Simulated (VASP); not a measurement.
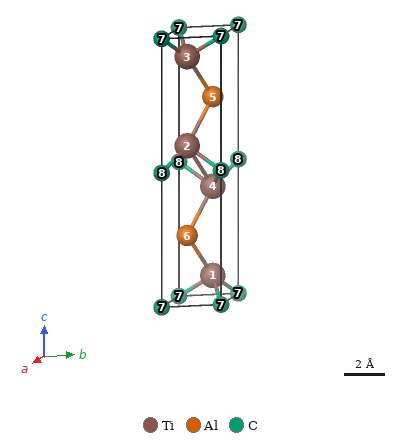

The structure as given in the input (ball-and-stick view of the cell of the calculation, seen slightly off an axis; atoms are numbered from 1 in the order of the input).

**Core levels calculation of Ti₂AlC (part 1 of 2)**

Ti₂AlC (P6₃/mmc, 8 atoms in the cell), computed with Kohn-Sham DFT of a periodic cell, PBEsol, VASP PAW PBE potentials, recommended, no spin polarisation (VASP 6.6.1).

The structure derives from a Materials Project entry.

## INCAR
```
SYSTEM = Ti2AlC
  PREC = Accurate
  ENCUT = 300
  EDIFF = 1E-6
  ISMEAR = 1
  SIGMA = 0.1
  LREAL = .False.
  LASPH = .True.
  NELM = 80
  ALGO = Normal
  ISIF = 2
  LWAVE = .False.
  LCHARG = .False.
  GGA = PS
  ICORELEVEL = 1
  KPAR = 4
```

## KPOINTS
```
regular mesh
0
Gamma
  11 11 3
  0 0 0
```

## POSCAR
```
Ti2AlC
1.0
    3.0574483750      0.0000000000      0.0000000000
   -1.5287241880      2.6478279640      0.0000000000
    0.0000000000      0.0000000000     13.6859801900
Ti Al C
4 2 2
Direct
    0.3333333300      0.6666666700      0.0840131100
    0.6666666700      0.3333333300      0.5840131100
    0.6666666700      0.3333333300      0.9159868900
    0.3333333300      0.6666666700      0.4159868900
    0.3333333300      0.6666666700      0.7500000000
    0.6666666700      0.3333333300      0.2500000000
    0.0000000000      0.0000000000      0.0000000000
    0.0000000000      0.0000000000      0.5000000000
```

Machine: 4 threads of Intel Xeon @ 2.50GHz (Skylake/Cascade Lake), 128 GiB of memory available, shared host.

Command:
```bash
cat potpaw_PBE.64/Ti_sv/POTCAR potpaw_PBE.64/Al/POTCAR potpaw_PBE.64/C/POTCAR > POTCAR
mpirun -np 4 vasp_std > vasp.out
```

## OSZICAR
```
N       E                     dE             d eps       ncg     rms          rms(c)
DAV:   1     0.611689984985E+03    0.61169E+03   -0.22808E+04  2376   0.136E+03
DAV:   2     0.192826216943E+02   -0.59241E+03   -0.57819E+03  2419   0.469E+02
DAV:   3    -0.733685658177E+02   -0.92651E+02   -0.90357E+02  3744   0.161E+02
DAV:   4    -0.817659168653E+02   -0.83974E+01   -0.83662E+01  3379   0.454E+01
DAV:   5    -0.822879234113E+02   -0.52201E+00   -0.52170E+00  3622   0.103E+01    0.307E+01
DAV:   6    -0.669442979582E+02    0.15344E+02   -0.11948E+02  3216   0.708E+01    0.805E+00
DAV:   7    -0.669160487004E+02    0.28249E-01   -0.11841E+01  3161   0.186E+01    0.528E+00
DAV:   8    -0.668616228942E+02    0.54426E-01   -0.59790E-01  3387   0.474E+00    0.186E+00
DAV:   9    -0.668537832146E+02    0.78397E-02   -0.15923E-01  3247   0.234E+00    0.686E-01
DAV:  10    -0.668553067184E+02   -0.15235E-02   -0.13889E-02  3275   0.871E-01    0.269E-01
DAV:  11    -0.668551434619E+02    0.16326E-03   -0.42621E-03  3332   0.378E-01    0.523E-02
DAV:  12    -0.668551914715E+02   -0.48010E-04   -0.39348E-04  3006   0.141E-01    0.212E-02
DAV:  13    -0.668551765439E+02    0.14928E-04   -0.37936E-05  3070   0.347E-02    0.512E-03
DAV:  14    -0.668551751840E+02    0.13599E-05   -0.29098E-06  2088   0.124E-02    0.188E-03
DAV:  15    -0.668551740982E+02    0.10858E-05   -0.79399E-07  1654   0.693E-03    0.719E-04
DAV:  16    -0.668551741780E+02   -0.79791E-07   -0.17859E-07  1664   0.333E-03
   1 F= -.66855174E+02 E0= -.66856320E+02  d E =0.343767E-02
```

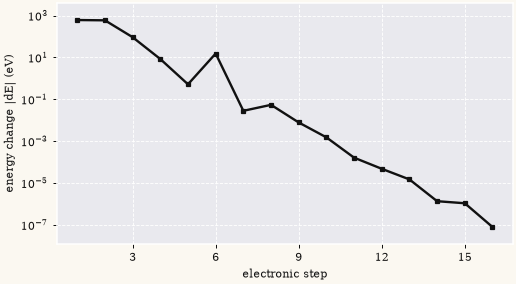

Convergence of the self-consistent field: energy change |dE| against the electronic step. It takes 16 electronic steps. The density is held fixed in the first few steps, and dE rises again when its update begins.

## Parts of OUTCAR
```
SYSTEM = Ti2AlC
   PREC = Accurate
   ENCUT = 300
   EDIFF = 1E-6
   ISMEAR = 1
   LREAL = .False.
   LASPH = .True.
   NELM = 80
   ISIF = 2
   GGA = PS

 ion  position               nearest neighbor table
   1  0.333  0.667  0.084-   7 2.11   7 2.11   7 2.11   6 2.88   6 2.88   6 2.88   3 2.90   3 2.90
                             3 2.90
   2  0.667  0.333  0.584-   8 2.11   8 2.11   8 2.11   5 2.88   5 2.88   5 2.88   4 2.90   4 2.90
                             4 2.90
   3  0.667  0.333  0.916-   7 2.11   7 2.11   7 2.11   5 2.88   5 2.88   5 2.88   1 2.90   1 2.90
                             1 2.90
   4  0.333  0.667  0.416-   8 2.11   8 2.11   8 2.11   6 2.88   6 2.88   6 2.88   2 2.90   2 2.90
                             2 2.90
   5  0.333  0.667  0.750-   2 2.88   3 2.88   2 2.88   3 2.88   2 2.88   3 2.88
   6  0.667  0.333  0.250-   1 2.88   4 2.88   1 2.88   4 2.88   1 2.88   4 2.88
   7  0.000  0.000  0.000-   1 2.11   3 2.11   3 2.11   1 2.11   3 2.11   1 2.11
   8  0.000  0.000  0.500-   2 2.11   4 2.11   2 2.11   4 2.11   2 2.11   4 2.11

  LATTYP: Found a hexagonal cell.
 ALAT       =     3.0574483750
 C/A-ratio  =     4.4762751522

  Lattice vectors:

 A1 = (   3.0574483750,   0.0000000000,   0.0000000000)
 A2 = (  -1.5287241880,   2.6478279640,   0.0000000000)
 A3 = (   0.0000000000,   0.0000000000,  13.6859801900)

Analysis of symmetry for initial positions (statically):
=====================================================================
 Subroutine PRICEL returns:
 Original cell was already a primitive cell.

 Routine SETGRP: Setting up the symmetry group for a
 hexagonal supercell.

 Subroutine GETGRP returns: Found 24 space group operations
 (whereof 12 operations were pure point group operations)
 out of a pool of 24 trial point group operations.

The static configuration has the point symmetry D_3d.
 The point group associated with its full space group is D_6h.

Analysis of symmetry for dynamics (positions and initial velocities):
=====================================================================
 Subroutine PRICEL returns:
 Original cell was already a primitive cell.

 Routine SETGRP: Setting up the symmetry group for a
 hexagonal supercell.

 Subroutine GETGRP returns: Found 24 space group operations
 (whereof 12 operations were pure point group operations)
 out of a pool of 24 trial point group operations.

The dynamic configuration has the point symmetry D_3d.
 The point group associated with its full space group is D_6h.

 Subroutine INISYM returns: Found 24 space group operations
 (whereof 12 operations are pure point group operations),
 and found     1 'primitive' translations

----------------------------------------------------------------------------------------

                                     Primitive cell

  volume of cell :     110.7962

  direct lattice vectors                    reciprocal lattice vectors
     3.057448375  0.000000000  0.000000000     0.327070118  0.188834021  0.000000000
    -1.528724188  2.647827964  0.000000000     0.000000000  0.377668041  0.000000000
     0.000000000  0.000000000 13.685980190     0.000000000  0.000000000  0.073067474

  length of vectors
     3.057448375  3.057448376 13.685980190     0.377668041  0.377668041  0.073067474

  position of ions in fractional coordinates (direct lattice)
     0.333333330  0.666666670  0.084013110
     0.666666670  0.333333330  0.584013110
     0.666666670  0.333333330  0.915986890
     0.333333330  0.666666670  0.415986890
     0.333333330  0.666666670  0.750000000
     0.666666670  0.333333330  0.250000000
     0.000000000  0.000000000  0.000000000
     0.000000000  0.000000000  0.500000000

  ion indices of the primitive-cell ions
   primitive index   ion index
                 1           1
                 2           2
                 3           3
                 4           4
                 5           5
                 6           6
                 7           7
                 8           8

----------------------------------------------------------------------------------------

 KPOINTS: regular mesh

Automatic generation of k-mesh.
 Grid dimensions read from file:
 generate k-points for:   11   11    3

 Generating k-lattice:

  Cartesian coordinates                     Fractional coordinates (reciprocal lattice)
     0.029733647  0.017166729  0.000000000     0.090909091  0.000000000  0.000000000
     0.000000000  0.034333458  0.000000000     0.000000000  0.090909091  0.000000000
     0.000000000  0.000000000  0.024355825     0.000000000  0.000000000  0.333333333

  Length of vectors
     0.034333458  0.034333458  0.024355825

  Shift w.r.t. Gamma in fractional coordinates (k-lattice)
     0.000000000  0.000000000  0.000000000

 Subroutine IBZKPT returns following result:
 ===========================================

 Found     32 irreducible k-points:

 Following reciprocal coordinates:
            Coordinates               Weight
  0.000000  0.000000  0.000000      1.000000
  0.090909  0.000000  0.000000      6.000000
  0.181818 -0.000000  0.000000      6.000000
  0.272727  0.000000  0.000000      6.000000
  0.363636  0.000000  0.000000      6.000000
  0.454545  0.000000  0.000000      6.000000
  0.090909  0.090909  0.000000      6.000000
  0.181818  0.090909  0.000000     12.000000
  0.272727  0.090909  0.000000     12.000000
  0.363636  0.090909  0.000000     12.000000
  0.454545  0.090909  0.000000      6.000000
  0.181818  0.181818  0.000000      6.000000
  0.272727  0.181818  0.000000     12.000000
  0.363636  0.181818  0.000000     12.000000
  0.272727  0.272727  0.000000      6.000000
  0.363636  0.272727  0.000000      6.000000
  0.000000  0.000000  0.333333      2.000000
  0.090909  0.000000  0.333333     12.000000
  0.181818 -0.000000  0.333333     12.000000
  0.272727  0.000000  0.333333     12.000000
  0.363636  0.000000  0.333333     12.000000
  0.454545  0.000000  0.333333     12.000000
  0.090909  0.090909  0.333333     12.000000
  0.181818  0.090909  0.333333     24.000000
 [... further k-points ...]
   k-points           NKPTS =     32   k-points in BZ     NKDIM =     32   number of bands    NBANDS=     37
   number of dos      NEDOS =    301   number of ions     NIONS =      8
   total plane-waves  NPLWV =  25920
   dimension x,y,z NGX =    18 NGY =   18 NGZ =   80
   dimension x,y,z NGXF=    36 NGYF=   36 NGZF=  160
   ions per type =               4   2   2
   NGX,Y,Z   is equivalent  to a cutoff of   9.79,  9.79,  9.72 a.u.
   NGXF,Y,Z  is equivalent  to a cutoff of  19.57, 19.57, 19.44 a.u.
 SYSTEM =  Ti2AlC
   PREC   = accura    normal or accurate (medium, high low for compatibility)
   ISTART =      0    job   : 0-new  1-cont  2-samecut
   ICHARG =      2    charge: 1-file 2-atom 10-const
   ISPIN  =      1    spin polarized calculation?
   LNONCOLLINEAR =      F non collinear calculations
   LSORBIT =      F    spin-orbit coupling
   LASPH  =      T    aspherical Exc in radial PAW
   ENCUT  =  300.0 eV  22.05 Ry    4.70 a.u.   4.32  4.32 19.33*2*pi/ulx,y,z
   NELM   =     80;   NELMIN=  2; NELMDL= -5     # of ELM steps
   EDIFF  = 0.1E-05   stopping-criterion for ELM
   LREAL  =      F    real-space projection
   EDIFFG = 0.1E-04   stopping-criterion for IOM
   NSW    =      0    number of steps for IOM
   IBRION =     -1    ionic relax: 0-MD 1-quasi-New 2-CG
   NFREE  =      0    steps in history (QN), initial steepest desc. (CG)
   ISIF   =      2    stress and relaxation
   ISYM   =      2    0-nonsym 1-usesym 2-fastsym
   POTIM  = 0.5000    time-step for ionic-motion
   TEBEG  =    0.0;   TEEND  =   0.0 temperature during run
   PSTRESS=    0.0 pullay stress
   NELECT =      62.0000    total number of electrons
   NUPDOWN=      -1.0000    fix difference up-down
   EMIN   =  10.00;   EMAX   =-10.00  energy-range for DOS
   EFERMI =   0.00;   METHOD = LEGACY
   ISMEAR =     1;   SIGMA  =   0.10  broadening in eV -4-tet -1-fermi 0-gaus
   EFERMI_NEDOS =   21; number of points for ismear=-14 and -15
   IALGO  =     38    algorithm
   IMIX   =      4    mixing-type and parameters
     AMIX     =   0.40;   BMIX     =  1.00
     AMIX_MAG =   1.60;   BMIX_MAG =  1.00
  volume/ion in A,a.u.               =      13.85        93.46
  Fermi-wavevector in a.u.,A,eV,Ry     =   1.349057  2.549349 24.762006  1.819956
  Thomas-Fermi vector in A             =   2.476676
   LORBIT       =      0    0 simple, 1 ext, 2 COOP (PROOUT), +10 PAW based schemes
   GGA     = PS    functional components
   LHFCALC =     F    Hartree Fock is set to
   AEXX    =    0.0000 exact exchange contribution
   IVDW    =     0    specifies the selected vdW correction
   LEPSILON=     F    determine dielectric tensor
   LRPA    =     F    only Hartree local field effects (RPA)
 non-spin polarized calculation
 Methfessel and Paxton  Order N= 1 SIGMA  =   0.10
  energy-cutoff  :      300.00
  volume of cell :      110.80
 maximum number of plane-waves:      1353
 NGX is ok and might be reduce to    18
   NGX =  9   NGY =  9   NGZ = 39

 number of electron      62.0000044 magnetization

 Free energy of the ion-electron system (eV)
  ---------------------------------------------------
  ext. energy  EPLUGINS =         0.00000000
  ---------------------------------------------------
  free energy    TOTEN  =       -66.85517418 eV

  energy without entropy =      -66.85861185  energy(sigma->0) =      -66.85632007

 the core state eigenenergies are
   1-  1s  -4854.6524  2s   -523.2524  2p   -430.5447
   2-  1s  -4854.6524  2s   -523.2524  2p   -430.5447
   3-  1s  -4854.6524  2s   -523.2524  2p   -430.5447
   4-  1s  -4854.6524  2s   -523.2524  2p   -430.5447
   5-  1s  -1497.0917  2s    -94.4259  2p    -55.8808
   6-  1s  -1497.0917  2s    -94.4259  2p    -55.8808
   7-  1s   -257.3125
   8-  1s   -257.3125

 E-fermi :   7.9179     XC(G=0): -11.5253     alpha+bet :-16.3816

 val. band max:        7.8772306482   @ k =   0.1818   0.1818   0.0000
 cond. band min:       7.9866089636   @ k =   0.1818  -0.0000   0.0000
 fundamental gap:      0.1093783154
 Fermi energy:         7.9179212509
```

The VASP run behind this (8 atoms in its input) took 24 s on 4 MPI ranks of Intel Xeon Platinum 8259CL (Skylake/Cascade Lake). The machine was shared with other jobs.
